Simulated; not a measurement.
**Th: atomic calculation**

- system: a free Th atom in the configuration [Rn] 6d2 7s2.
- method: scalar-relativistic Kohn-Sham, AM05, spin-unpolarised, spherical densities, point nucleus (the in-house radial solver)

Input file:
```
Z 90
configuration [Rn] 6d2 7s2 7p0 7d0
relativity scalar-relativistic
functional am05,am05
spin unpolarised
nucleus point
c 137.035999084
```

Energies in input and log are in hartree, lengths in bohr.

Hardware: 1 thread of Arm Neoverse N1, 77 GiB of memory available, shared host.

The run was one of a batch that the task file lists, launched with:
```bash
python <driver script> task.json out
```

Log:
```
1s      1   2.0000       -4041.93332900
2s      1   2.0000        -749.56506044
2p      1   6.0000        -627.12263768
3s      1   2.0000        -187.85305879
3p      1   6.0000        -153.68922330
3d      1  10.0000        -123.10810270
4s      1   2.0000         -47.20172026
4p      1   6.0000         -36.03590425
4d      1  10.0000         -24.48560390
4f      1  14.0000         -12.11050647
5s      1   2.0000         -10.40821548
5p      1   6.0000          -6.99871414
5d      1  10.0000          -3.33921938
6s      1   2.0000          -1.68955480
6p      1   6.0000          -0.85759646
6d      1   2.0000          -0.11187754
7s      1   2.0000          -0.16080138
7p      1   0.0000          -0.04341792
7d      1   0.0000           0.00013867
Etot -26434.882291294158
Ekin 30843.48868038357
Encl -66710.95441520086
Eh 9873.405912658996
Exc -440.82246913586164
err 1.420559473524463e-08
it 14
```

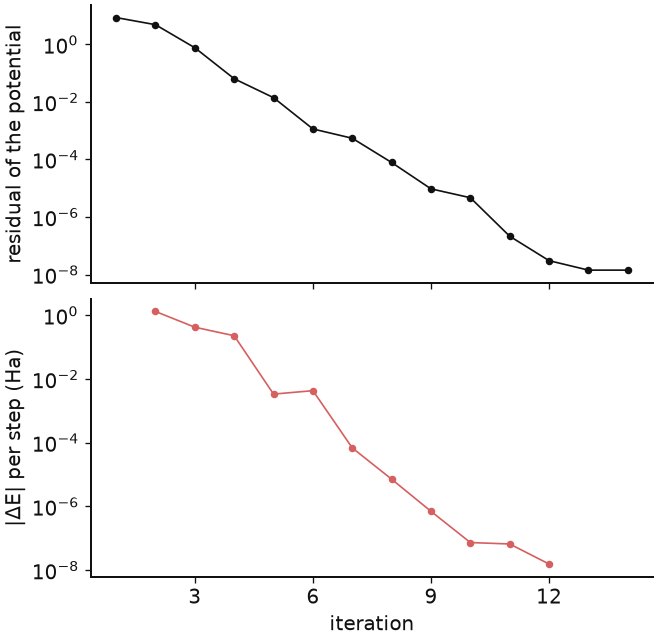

Convergence: residual of the potential and change of the energy from step to step (the smallest changes aren't drawn) against the iteration. The residual falls almost steadily, with no more than small rises or pauses. It goes from 8.6 to 1.4×10⁻⁸ in 14 steps.

Orbitals:

```
orbital  occupation  energy (eV)  ⟨r⟩ (bohr)  outer maximum (bohr)
     1s           2    −109986.6     0.01409               0.00844
     2s           2     −20396.7     0.05921                0.0499
     2p           6     −17064.9     0.05488                0.0424
     3s           2      −5111.7      0.1528                 0.141
     3p           6      −4182.1      0.1566                 0.143
     3d          10      −3349.9      0.1422                 0.117
     4s           2      −1284.4      0.3318                 0.315
     4p           6     −980.587      0.3567                 0.336
     4d          10     −666.287      0.3708                 0.339
     4f          14     −329.544      0.3703                 0.296
     5s           2     −283.222      0.6969                 0.659
     5p           6     −190.445      0.7848                 0.733
     5d          10      −90.865      0.9289                 0.835
     6s           2      −45.975       1.532                  1.41
     6p           6      −23.336       1.876                  1.68
     7s           2       −4.376       4.050                  3.51
     6d           2       −3.044       3.141                  2.42
     7p           0       −1.181       5.992                  4.89
```

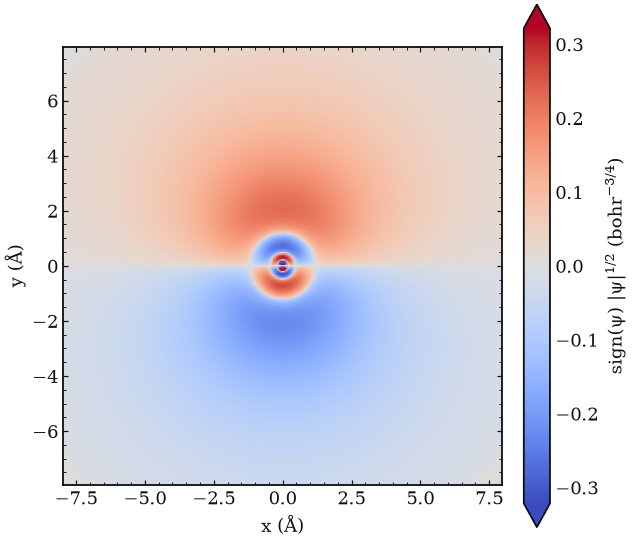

The 7p(y) orbital. In the xy plane through the nucleus, the colour gives the signed square root of ψ. (1 bohr = 0.529 Å.) The radial function comes from the spherical calculation and is multiplied by a real spherical harmonic; the overall sign is chosen so that the largest lobe of P(r) is positive; at the scalar-relativistic level it is the large component. It has the nodal plane xz and 5 radial nodes, at r = 0.0612, 0.174, 0.402, 0.904 and 2.27 bohr; only the outer 2 can be made out at this scale. The outermost maximum of P² lies at 4.89 bohr, ⟨r⟩ = 5.99 bohr, 90 % of the charge lies within 9.03 bohr, and the eigenvalue is −1.18 eV (the orbital is empty).

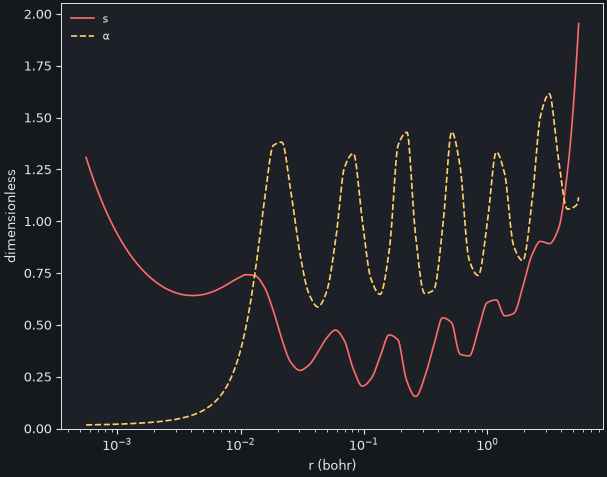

The reduced density gradient s and the kinetic indicator α = (τ − τW)/τunif, the ingredients of GGAs and meta-GGAs. s starts near 1.31 at the inner end, has maxima between the shells at r = 0.011 bohr (0.74), 0.059 bohr (0.48), 0.16 bohr (0.45), 0.44 bohr (0.53), 1.2 bohr (0.62) and 2.7 bohr (0.90), and grows in the tail, to 2.0 at 5.5 bohr. α peaks at r = 0.021 bohr (1.4), 0.082 bohr (1.3), 0.22 bohr (1.4), 0.51 bohr (1.4), 1.2 bohr (1.3) and 3.2 bohr (1.6), where shells overlap, and is small where one s orbital dominates.

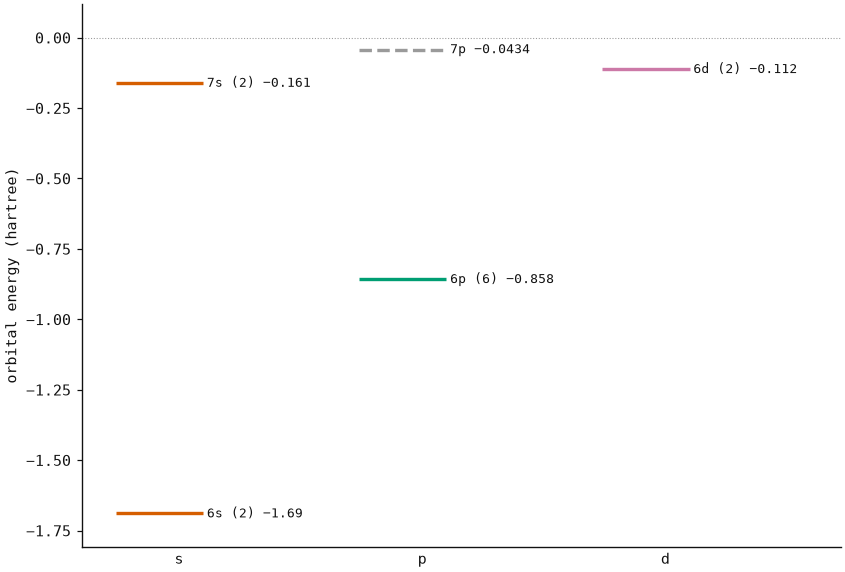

The outer levels are drawn (occupations in brackets, empty levels dashed). The highest occupied level is 6d at −0.112 hartree. The highest 3 occupied levels, from the top down, are 6d (−0.112 hartree), 7s (−0.161 hartree), 6p (−0.858 hartree). The lowest empty level drawn is 7p at −0.0434 hartree.

Results in brief:

```
                       quantity                value
                        outcome            converged
                   total energy  −26434.8823 hartree
                 kinetic energy   30843.4887 hartree
        electron–nucleus energy  −66710.9544 hartree
                 Hartree energy    9873.4059 hartree
    exchange–correlation energy  −440.822469 hartree
radius at density 0.001 e/bohr³            5.46 bohr
                 SCF iterations                   14
```

The run behind this took 0.26 s of wall time on one thread of Arm Neoverse N1. The machine was shared with other jobs.
